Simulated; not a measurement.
# Relaxation around a Ba interstitial in BaO

A Ba interstitial in BaO, a crystal with space group Fm3̄m: charge state +1, in a supercell of 55 atoms whose total spin moment was set to 1 μB. The atoms were relaxed with r²SCAN.

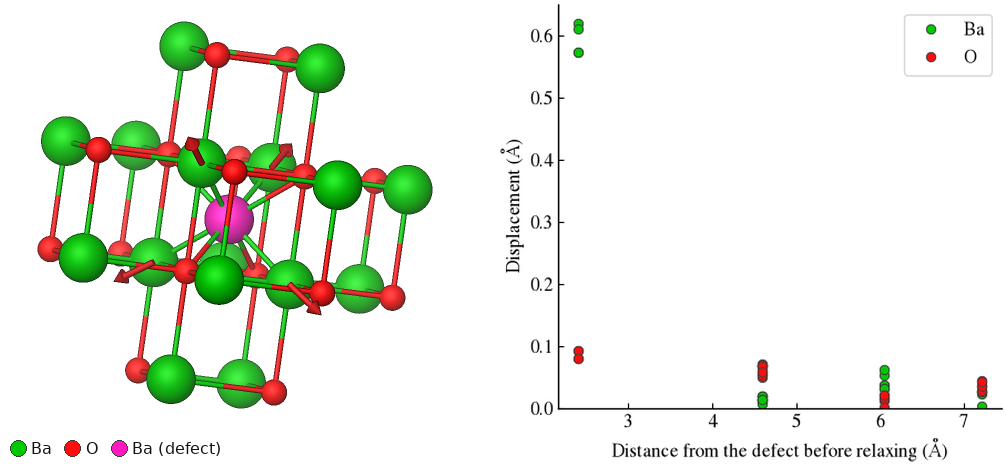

Left: the surroundings of the defect before relaxing, with arrows 2 times as long as the displacements. Right: how far each other atom moves.

The nearest neighbours of the Ba atom are four O and four Ba. Their distance from it grows from 2.40 to 2.73 Å on average. They don't all do so alike: afterwards they lie between 2.45 and 3.00 Å away. The largest displacement of another atom is 0.62 Å; beyond 5.9 Å, half the shortest distance between a defect and its periodic image, no atom moves by more than 0.07 Å.

Cost of the run (relaxation of atoms, r2SCAN, spin-polarised, Ba28O27, 55 atoms, charge +1, k-mesh 1×1×1, cutoff 500 eV): 15 min of wall time on 4 threads of Arm Neoverse V1, shared host.
